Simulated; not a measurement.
# CaO: biaxial against axial strain, part 2 of 2

The task, for CaO: strain the cell in the xy plane and along z independently.

DFT LDA, scalar-relativistic, plane waves, PAW. Earlier steps stand in the parts before.

**17. Point p = 0.000, q = -0.015**

The COD cell was measured well above room temperature, so it is larger than a cold one.

The input, input.yaml:

```yaml
crystal:
  lattice:
    - [0.0, 2.449, 2.412265]
    - [2.449, 0.0, 2.412265]
    - [2.449, 2.449, 0.0]
  atoms:
    - { symbol: Ca, position: [0.0, 0.0, 0.0] }
    - { symbol: O, position: [0.5, 0.5, 0.5] }
basis:
  ecutwfc: 420
kpoints:
  mp_grid: { grid: [8, 8, 8] }
hamiltonian:
  xc: lda
scf:
  occupations: { method: gaussian, width: 0.05 }
output:
  forces: true
  stress: true
  eigenvalues: true
```

Command:

```bash
dft run input.yaml --threads 1 --pin off --max-ram 1228MiB --backend cpu --events-out ev --progress --plain --runs-dir out
```

The program printed (excerpt; [...] marks lines left out):

```text
[...]
SCF converged after 6 iterations
Free energy (F): -2331.534231 eV
[...]
E sigma→0 (E₀):  -2331.534231 eV
Fermi energy:    8.582052 eV
[...]
--- Forces (eV/Å), atoms counted from 1 ---
  atom   1  Ca    -0.00000000     0.00000000    -0.00000000
  atom   2  O      0.00000000    -0.00000000    -0.00000000
[...]
--- Stress (GPa, compression-positive) ---
      -11.130257       0.000000       0.000000
        0.000000     -11.130257       0.000000
        0.000000       0.000000      -9.519822
  P = ⅓ Tr σ = -10.5934 GPa (-105.934 kbar)
--- Band table (eV; the first three rows and the last of 59) ---
  k-point 0: bands = ["-30.4758", "-11.5042", "-11.5042", "-11.4952", "-8.2940", "6.8269", "6.8269", "6.8583", "11.0675", "12.8311", "12.8311", "12.9309"]
[...]
```

Run time: 1.3 s. Hardware: 1 thread of an Arm CPU, shared host; peak memory 0.27 GiB.

**18. At p = 0.000, q = 0.015**

input.yaml, as its differences from that of step 17:

```diff
@@ -2,4 +2,4 @@
   lattice:
-    - [0.0, 2.449, 2.412265]
-    - [2.449, 0.0, 2.412265]
+    - [0.0, 2.449, 2.485735]
+    - [2.449, 0.0, 2.485735]
     - [2.449, 2.449, 0.0]
```

Command:

```bash
dft run input.yaml --threads 1 --pin off --max-ram 1228MiB --backend cpu --events-out ev --progress --plain --runs-dir out
```

The program printed (excerpt; [...] marks lines left out):

```text
[...]
SCF converged after 6 iterations
Free energy (F): -2331.469889 eV
[...]
E sigma→0 (E₀):  -2331.469889 eV
Fermi energy:    8.275248 eV
[...]
--- Forces (eV/Å), atoms counted from 1 ---
  atom   1  Ca    -0.00000000     0.00000000     0.00000000
  atom   2  O      0.00000000    -0.00000000     0.00000000
[...]
--- Stress (GPa, compression-positive) ---
      -12.414335       0.000000       0.000000
        0.000000     -12.414335       0.000000
        0.000000       0.000000     -13.584816
  P = ⅓ Tr σ = -12.8045 GPa (-128.045 kbar)
--- Band table (eV; the first three rows and the last of 59) ---
  k-point 0: bands = ["-30.9142", "-11.9643", "-11.9534", "-11.9534", "-8.5496", "6.5074", "6.5340", "6.5340", "10.5308", "12.4127", "12.5088", "12.5088"]
[...]
```

Wall time 1.3 s (1 thread of an Arm CPU, shared host); peak memory 0.27 GiB.

**19. At p = 0.015, q = -0.030**

input.yaml, as its differences from that of step 18:

```diff
@@ -2,5 +2,5 @@
   lattice:
-    - [0.0, 2.449, 2.485735]
-    - [2.449, 0.0, 2.485735]
-    - [2.449, 2.449, 0.0]
+    - [0.0, 2.485735, 2.37553]
+    - [2.485735, 0.0, 2.37553]
+    - [2.485735, 2.485735, 0.0]
   atoms:
```

Command:

```bash
dft run input.yaml --threads 1 --pin off --max-ram 1228MiB --backend cpu --events-out ev --progress --plain --runs-dir out
```

The program printed (excerpt; [...] marks lines left out):

```text
Warning: RAYON_NUM_THREADS=1 ignored (pool sized by the plan → 1); use --threads N
[...]
Pseudopotentials: kind: paw
Pseudopotential: Ca, paw, valence charge 10, recommended cutoff 420 eV (normal), Ca.paw
Pseudopotential: O, paw, valence charge 6, recommended cutoff 420 eV (normal), O.paw
Functional definition: SPW92
[...]
Crystal: 2 atoms, lattice volume = 29.356 Å³
Basis set: ecut = 420 eV, 567 PW (Γ)
Bands: 12, of which v1, the nominal top of the filled ones, is band 8 counted from 1 (7 counted from 0)
Symmetry: 16 space group operations
Space group: I4/mmm (ITA 139), of the structure as read, at distance tolerance 3.1e-5 Å
k-points: 59 of 512
[...]
SCF iter   1: F=—  HF=-2331.513255 eV  |F-HF|=—  |Δ(HF+E_count)|=         —  Δρ=1.56e-2  dr2=7.06e-2  ethr=1.77e-3  ⟨swp⟩=6.6  Hψ=4865  notcnv=0
[...]
SCF iter   6: F=-2331.493719 eV  HF=-2331.493719 eV  |F-HF|=2.21e-9  |Δ(HF+E_count)|=   7.78e-9  Δρ=3.50e-6  dr2=2.54e-9  ethr=9.94e-11  ⟨swp⟩=2.0  Hψ=2316  notcnv=0
[...]
SCF converged after 6 iterations
Free energy (F): -2331.493719 eV
[...]
E sigma→0 (E₀):  -2331.493719 eV
Fermi energy:    8.424148 eV
[...]
--- Forces (eV/Å), atoms counted from 1 ---
  atom   1  Ca    -0.00000000     0.00000000    -0.00000000
  atom   2  O      0.00000000    -0.00000000     0.00000000
[...]
--- Stress (GPa, compression-positive) ---
      -12.880714       0.000000       0.000000
        0.000000     -12.880714       0.000000
        0.000000       0.000000      -8.158723
  P = ⅓ Tr σ = -11.3067 GPa (-113.067 kbar)
--- Band table (eV; the first three rows and the last of 59) ---
  k-point 0: bands = ["-30.6771", "-11.7212", "-11.7212", "-11.6959", "-8.4226", "6.6539", "6.6539", "6.7497", "10.7582", "12.5923", "12.5923", "12.8823"]
[...]
```

Wall time 1.3 s (1 thread of an Arm CPU, shared host); peak memory 0.27 GiB.

**20. At p = 0.015, q = 0.000**

input.yaml, as its differences from that of step 19:

```diff
@@ -2,4 +2,4 @@
   lattice:
-    - [0.0, 2.485735, 2.37553]
-    - [2.485735, 0.0, 2.37553]
+    - [0.0, 2.485735, 2.449]
+    - [2.485735, 0.0, 2.449]
     - [2.485735, 2.485735, 0.0]
```

Command:

```bash
dft run input.yaml --threads 1 --pin off --max-ram 1228MiB --backend cpu --events-out ev --progress --plain --runs-dir out
```

The program printed (excerpt; [...] marks lines left out):

```text
[...]
SCF converged after 6 iterations
Free energy (F): -2331.432644 eV
[...]
E sigma→0 (E₀):  -2331.432644 eV
Fermi energy:    8.121237 eV
[...]
--- Forces (eV/Å), atoms counted from 1 ---
  atom   1  Ca    -0.00000000     0.00000000     0.00000000
  atom   2  O      0.00000000     0.00000000    -0.00000000
[...]
--- Stress (GPa, compression-positive) ---
      -14.148859       0.000000       0.000000
        0.000000     -14.148859       0.000000
        0.000000       0.000000     -13.033479
  P = ⅓ Tr σ = -13.7771 GPa (-137.771 kbar)
--- Band table (eV; the first three rows and the last of 59) ---
  k-point 0: bands = ["-31.1290", "-12.1833", "-12.1833", "-12.1728", "-8.6729", "6.3655", "6.3655", "6.3916", "10.2714", "12.2564", "12.2564", "12.3495"]
[...]
```

It took 1.4 s on 1 thread of an Arm CPU, shared host; peak memory 0.27 GiB.

**21. Point p = 0.015, q = 0.030**

input.yaml, as its differences from that of step 20:

```diff
@@ -2,4 +2,4 @@
   lattice:
-    - [0.0, 2.485735, 2.449]
-    - [2.485735, 0.0, 2.449]
+    - [0.0, 2.485735, 2.52247]
+    - [2.485735, 0.0, 2.52247]
     - [2.485735, 2.485735, 0.0]
```

Command:

```bash
dft run input.yaml --threads 1 --pin off --max-ram 1228MiB --backend cpu --events-out ev --progress --plain --runs-dir out
```

The program printed (excerpt; [...] marks lines left out):

```text
Warning: RAYON_NUM_THREADS=1 ignored (pool sized by the plan → 1); use --threads N
[...]
Pseudopotentials: kind: paw
Pseudopotential: Ca, paw, valence charge 10, recommended cutoff 420 eV (normal), Ca.paw
Pseudopotential: O, paw, valence charge 6, recommended cutoff 420 eV (normal), O.paw
Functional definition: SPW92
[...]
Crystal: 2 atoms, lattice volume = 31.172 Å³
Basis set: ecut = 420 eV, 609 PW (Γ)
Bands: 12, of which v1, the nominal top of the filled ones, is band 8 counted from 1 (7 counted from 0)
Symmetry: 16 space group operations
Space group: I4/mmm (ITA 139), of the structure as read, at distance tolerance 3.1e-5 Å
k-points: 59 of 512
[...]
SCF iter   1: F=—  HF=-2331.369594 eV  |F-HF|=—  |Δ(HF+E_count)|=         —  Δρ=1.53e-2  dr2=7.35e-2  ethr=1.77e-3  ⟨swp⟩=6.7  Hψ=4853  notcnv=0
[...]
SCF iter   6: F=-2331.349710 eV  HF=-2331.349710 eV  |F-HF|=2.06e-10  |Δ(HF+E_count)|=   8.59e-9  Δρ=1.29e-6  dr2=4.00e-10  ethr=8.05e-11  ⟨swp⟩=2.0  Hψ=2365  notcnv=0
[...]
SCF converged after 6 iterations
Free energy (F): -2331.349710 eV
[...]
E sigma→0 (E₀):  -2331.349710 eV
Fermi energy:    7.831276 eV
[...]
--- Forces (eV/Å), atoms counted from 1 ---
  atom   1  Ca    -0.00000000     0.00000000    -0.00000000
  atom   2  O      0.00000000     0.00000000    -0.00000000
[...]
--- Stress (GPa, compression-positive) ---
      -15.239361       0.000000       0.000000
        0.000000     -15.239361       0.000000
        0.000000       0.000000     -15.997036
  P = ⅓ Tr σ = -15.4919 GPa (-154.919 kbar)
--- Band table (eV; the first three rows and the last of 59) ---
  k-point 0: bands = ["-31.5502", "-12.6230", "-12.6111", "-12.6111", "-8.9119", "6.0683", "6.0883", "6.0883", "9.7696", "11.8574", "11.9471", "11.9471"]
[...]
```

Run time: 1.4 s. Hardware: 1 thread of an Arm CPU, shared host; peak memory 0.27 GiB.

**22. Point p = 0.030, q = -0.015**

input.yaml, as its differences from that of step 21:

```diff
@@ -2,5 +2,5 @@
   lattice:
-    - [0.0, 2.485735, 2.52247]
-    - [2.485735, 0.0, 2.52247]
-    - [2.485735, 2.485735, 0.0]
+    - [0.0, 2.52247, 2.412265]
+    - [2.52247, 0.0, 2.412265]
+    - [2.52247, 2.52247, 0.0]
   atoms:
```

Command:

```bash
dft run input.yaml --threads 1 --pin off --max-ram 1228MiB --backend cpu --events-out ev --progress --plain --runs-dir out
```

The program printed (excerpt; [...] marks lines left out):

```text
[...]
SCF converged after 6 iterations
Free energy (F): -2331.386346 eV
[...]
E sigma→0 (E₀):  -2331.386346 eV
Fermi energy:    7.968383 eV
[...]
--- Forces (eV/Å), atoms counted from 1 ---
  atom   1  Ca    -0.00000000     0.00000000    -0.00000000
  atom   2  O      0.00000000     0.00000000     0.00000000
[...]
--- Stress (GPa, compression-positive) ---
      -15.392272       0.000000       0.000000
        0.000000     -15.392272       0.000000
        0.000000       0.000000     -12.138068
  P = ⅓ Tr σ = -14.3075 GPa (-143.075 kbar)
--- Band table (eV; the first three rows and the last of 59) ---
  k-point 0: bands = ["-31.3222", "-12.3914", "-12.3914", "-12.3616", "-8.7937", "6.2071", "6.2071", "6.2832", "9.9884", "12.0295", "12.0295", "12.3001"]
[...]
```

Wall time 1.3 s (1 thread of an Arm CPU, shared host); peak memory 0.27 GiB.

**23. Point p = 0.030, q = 0.015**

input.yaml, as its differences from that of step 22:

```diff
@@ -2,4 +2,4 @@
   lattice:
-    - [0.0, 2.52247, 2.412265]
-    - [2.52247, 0.0, 2.412265]
+    - [0.0, 2.52247, 2.485735]
+    - [2.52247, 0.0, 2.485735]
     - [2.52247, 2.52247, 0.0]
```

Command:

```bash
dft run input.yaml --threads 1 --pin off --max-ram 1228MiB --backend cpu --events-out ev --progress --plain --runs-dir out
```

The program printed (excerpt; [...] marks lines left out):

```text
[...]
SCF converged after 7 iterations
Free energy (F): -2331.304056 eV
[...]
E sigma→0 (E₀):  -2331.304056 eV
Fermi energy:    7.684801 eV
[...]
--- Forces (eV/Å), atoms counted from 1 ---
  atom   1  Ca     0.00000000     0.00000000     0.00000000
  atom   2  O      0.00000000    -0.00000000    -0.00000000
[...]
--- Stress (GPa, compression-positive) ---
      -16.477008       0.000000      -0.000000
        0.000000     -16.477008      -0.000000
       -0.000000      -0.000000     -15.764594
  P = ⅓ Tr σ = -16.2395 GPa (-162.395 kbar)
--- Band table (eV; the first three rows and the last of 59) ---
  k-point 0: bands = ["-31.7566", "-12.8316", "-12.8316", "-12.8201", "-9.0273", "5.9341", "5.9341", "5.9535", "9.5271", "11.7072", "11.7072", "11.7941"]
[...]
```

Wall time 1.5 s (1 thread of an Arm CPU, shared host); peak memory 0.27 GiB.

**24. Point p = -0.015, q = -0.015**

input.yaml, as its differences from that of step 23:

```diff
@@ -2,5 +2,5 @@
   lattice:
-    - [0.0, 2.52247, 2.485735]
-    - [2.52247, 0.0, 2.485735]
-    - [2.52247, 2.52247, 0.0]
+    - [0.0, 2.412265, 2.412265]
+    - [2.412265, 0.0, 2.412265]
+    - [2.412265, 2.412265, 0.0]
   atoms:
```

Command:

```bash
dft run input.yaml --threads 1 --pin off --max-ram 1228MiB --backend cpu --events-out ev --progress --plain --runs-dir out
```

The program printed (excerpt; [...] marks lines left out):

```text
[...]
SCF converged after 6 iterations
Free energy (F): -2331.586115 eV
[...]
E sigma→0 (E₀):  -2331.586115 eV
Fermi energy:    8.906387 eV
[...]
--- Forces (eV/Å), atoms counted from 1 ---
  atom   1  Ca    -0.00000000     0.00000000     0.00000000
  atom   2  O      0.00000000    -0.00000000    -0.00000000
[...]
--- Stress (GPa, compression-positive) ---
       -8.058509       0.000000      -0.000000
        0.000000      -8.058509      -0.000000
        0.000000       0.000000      -8.058509
  P = ⅓ Tr σ = -8.0585 GPa (-80.585 kbar)
--- Band table (eV; the first three rows and the last of 29) ---
  k-point 0: bands = ["-30.0284", "-11.0333", "-11.0333", "-11.0333", "-8.0262", "7.1610", "7.1610", "7.1610", "11.6354", "13.2614", "13.2614", "13.2614"]
[...]
```

It took 0.81 s on 1 thread of an Arm CPU, shared host; peak memory 0.25 GiB.

**25. At p = -0.015, q = 0.015**

input.yaml, as its differences from that of step 24:

```diff
@@ -2,4 +2,4 @@
   lattice:
-    - [0.0, 2.412265, 2.412265]
-    - [2.412265, 0.0, 2.412265]
+    - [0.0, 2.412265, 2.485735]
+    - [2.412265, 0.0, 2.485735]
     - [2.412265, 2.412265, 0.0]
```

Command:

```bash
dft run input.yaml --threads 1 --pin off --max-ram 1228MiB --backend cpu --events-out ev --progress --plain --runs-dir out
```

The program printed (excerpt; [...] marks lines left out):

```text
[...]
SCF converged after 6 iterations
Free energy (F): -2331.530829 eV
[...]
E sigma→0 (E₀):  -2331.530829 eV
Fermi energy:    8.586614 eV
[...]
--- Forces (eV/Å), atoms counted from 1 ---
  atom   1  Ca    -0.00000000     0.00000000     0.00000000
  atom   2  O      0.00000000     0.00000000    -0.00000000
[...]
--- Stress (GPa, compression-positive) ---
       -9.466141       0.000000       0.000000
        0.000000      -9.466141       0.000000
        0.000000       0.000000     -12.370531
  P = ⅓ Tr σ = -10.4343 GPa (-104.343 kbar)
--- Band table (eV; the first three rows and the last of 59) ---
  k-point 0: bands = ["-30.4689", "-11.5086", "-11.4875", "-11.4875", "-8.2936", "6.7995", "6.8590", "6.8590", "11.0512", "12.7369", "12.9389", "12.9389"]
[...]
```

It took 1.3 s on 1 thread of an Arm CPU, shared host; peak memory 0.26 GiB.

**26. At p = 0.015, q = -0.015**

input.yaml, as its differences from that of step 25:

```diff
@@ -2,5 +2,5 @@
   lattice:
-    - [0.0, 2.412265, 2.485735]
-    - [2.412265, 0.0, 2.485735]
-    - [2.412265, 2.412265, 0.0]
+    - [0.0, 2.485735, 2.412265]
+    - [2.485735, 0.0, 2.412265]
+    - [2.485735, 2.485735, 0.0]
   atoms:
```

Command:

```bash
dft run input.yaml --threads 1 --pin off --max-ram 1228MiB --backend cpu --events-out ev --progress --plain --runs-dir out
```

The program printed (excerpt; [...] marks lines left out):

```text
Warning: RAYON_NUM_THREADS=1 ignored (pool sized by the plan → 1); use --threads N
[...]
Pseudopotentials: kind: paw
Pseudopotential: Ca, paw, valence charge 10, recommended cutoff 420 eV (normal), Ca.paw
Pseudopotential: O, paw, valence charge 6, recommended cutoff 420 eV (normal), O.paw
Functional definition: SPW92
[...]
Crystal: 2 atoms, lattice volume = 29.810 Å³
Basis set: ecut = 420 eV, 585 PW (Γ)
Bands: 12, of which v1, the nominal top of the filled ones, is band 8 counted from 1 (7 counted from 0)
Symmetry: 16 space group operations
Space group: I4/mmm (ITA 139), of the structure as read, at distance tolerance 3.1e-5 Å
k-points: 59 of 512
[...]
SCF iter   1: F=—  HF=-2331.486235 eV  |F-HF|=—  |Δ(HF+E_count)|=         —  Δρ=1.55e-2  dr2=7.14e-2  ethr=1.77e-3  ⟨swp⟩=6.7  Hψ=4859  notcnv=0
[...]
SCF iter   6: F=-2331.466600 eV  HF=-2331.466600 eV  |F-HF|=2.17e-9  |Δ(HF+E_count)|=   8.13e-9  Δρ=3.64e-6  dr2=2.50e-9  ethr=1.14e-10  ⟨swp⟩=2.0  Hψ=2338  notcnv=0
[...]
SCF converged after 6 iterations
Free energy (F): -2331.466600 eV
[...]
E sigma→0 (E₀):  -2331.466600 eV
Fermi energy:    8.269314 eV
[...]
--- Forces (eV/Å), atoms counted from 1 ---
  atom   1  Ca    -0.00000000     0.00000000     0.00000000
  atom   2  O      0.00000000     0.00000000     0.00000000
[...]
--- Stress (GPa, compression-positive) ---
      -13.537776       0.000000       0.000000
        0.000000     -13.537776       0.000000
        0.000000       0.000000     -10.878251
  P = ⅓ Tr σ = -12.6513 GPa (-126.513 kbar)
--- Band table (eV; the first three rows and the last of 59) ---
  k-point 0: bands = ["-30.9070", "-11.9567", "-11.9567", "-11.9376", "-8.5495", "6.5078", "6.5078", "6.5654", "10.5175", "12.4208", "12.4208", "12.6106"]
[...]
```

Wall time 1.3 s (1 thread of an Arm CPU, shared host); peak memory 0.27 GiB.

**27. p = 0.015, q = 0.015**

input.yaml, as its differences from that of step 26:

```diff
@@ -2,4 +2,4 @@
   lattice:
-    - [0.0, 2.485735, 2.412265]
-    - [2.485735, 0.0, 2.412265]
+    - [0.0, 2.485735, 2.485735]
+    - [2.485735, 0.0, 2.485735]
     - [2.485735, 2.485735, 0.0]
```

Command:

```bash
dft run input.yaml --threads 1 --pin off --max-ram 1228MiB --backend cpu --events-out ev --progress --plain --runs-dir out
```

The program printed (excerpt; [...] marks lines left out):

```text
[...]
SCF converged after 6 iterations
Free energy (F): -2331.393112 eV
[...]
E sigma→0 (E₀):  -2331.393112 eV
Fermi energy:    7.978482 eV
[...]
--- Forces (eV/Å), atoms counted from 1 ---
  atom   1  Ca    -0.00000000     0.00000000     0.00000000
  atom   2  O      0.00000000    -0.00000000    -0.00000000
[...]
--- Stress (GPa, compression-positive) ---
      -14.715473      -0.000000      -0.000000
        0.000000     -14.715473       0.000000
        0.000000       0.000000     -14.715473
  P = ⅓ Tr σ = -14.7155 GPa (-147.155 kbar)
--- Band table (eV; the first three rows and the last of 29) ---
  k-point 0: bands = ["-31.3433", "-12.4013", "-12.4013", "-12.4013", "-8.7937", "6.2255", "6.2255", "6.2255", "10.0215", "12.0986", "12.0986", "12.0986"]
[...]
```

Wall time 0.85 s (1 thread of an Arm CPU, shared host); peak memory 0.25 GiB.

**28. The scan collected**

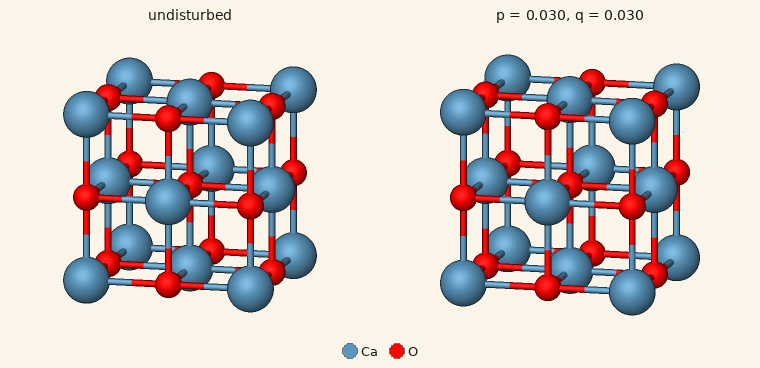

The undisturbed cell and the costliest point of the scan, at one scale, with neighbouring cells.

Energy above the undisturbed cell in meV/atom; points alike by symmetry are filled in, and a dash was not computed:

```csv
p \ q,-0.030,-0.015,0.000,0.015,0.030
-0.030,-63.4,-57.0,-47.0,-33.9,-18.5
-0.015,-49.5,-40.6,-28.2,-13.0,4.6
0.000,-25.9,-14.7,0.0,17.5,37.2
0.015,5.6,19.2,36.1,55.9,77.6
0.030,43.4,59.3,78.6,100.4,124.3
```

Pressure in GPa:

```csv
p \ q,-0.030,-0.015,0.000,0.015,0.030
-0.030,-3.3,-5.0,-6.3,-7.5,-8.5
-0.015,-6.5,-8.1,-9.3,-10.4,-11.3
0.000,-9.2,-10.6,-11.8,-12.8,-13.6
0.015,-11.3,-12.7,-13.8,-14.7,-15.5
0.030,-13.0,-14.3,-15.4,-16.2,-17.0
```

Gap on the mesh in eV:

| p \ q | -0.030 | -0.015 | 0.000 | 0.015 | 0.030 |
| --- | --- | --- | --- | --- | --- |
| -0.030 | 3.47 | 3.45 | 3.43 | 3.42 | 3.42 |
| -0.015 | 3.43 | 3.49 | 3.47 | 3.46 | 3.44 |
| 0.000 | 3.39 | 3.45 | 3.50 | 3.48 | 3.47 |
| 0.015 | 3.35 | 3.41 | 3.46 | 3.51 | 3.49 |
| 0.030 | 3.31 | 3.37 | 3.42 | 3.46 | 3.49 |

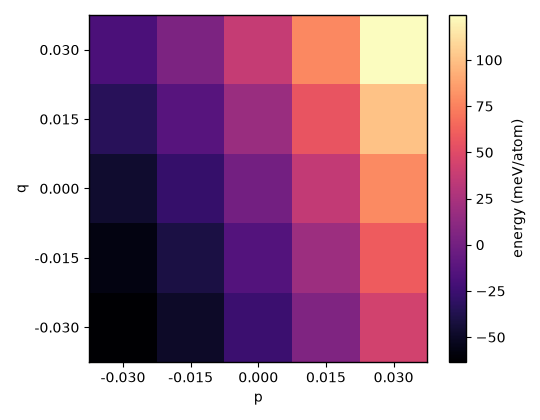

The energy map; blank cells were not computed.

**29. What came out**

This closing draws on all 2 parts.

```
                         quantity                                      value
                    highest point  124.3 meV/atom at (p, q) = (0.030, 0.030)
lowest point away from the origin         -63.4 meV/atom at (-0.030, -0.030)
```

In words: Of the points run, the lowest is (-0.030, -0.030), 63.4 meV/atom below the undisturbed cell, which was taken as given and not relaxed at this level. At |p| = |q| = 0.030, points where p and q have the same sign cost 30.5 meV/atom on average, those of opposite sign 12.4: stretching in the plane is cheaper with a contraction along z. The gap on the mesh runs from 3.31 to 3.51 eV over the map.
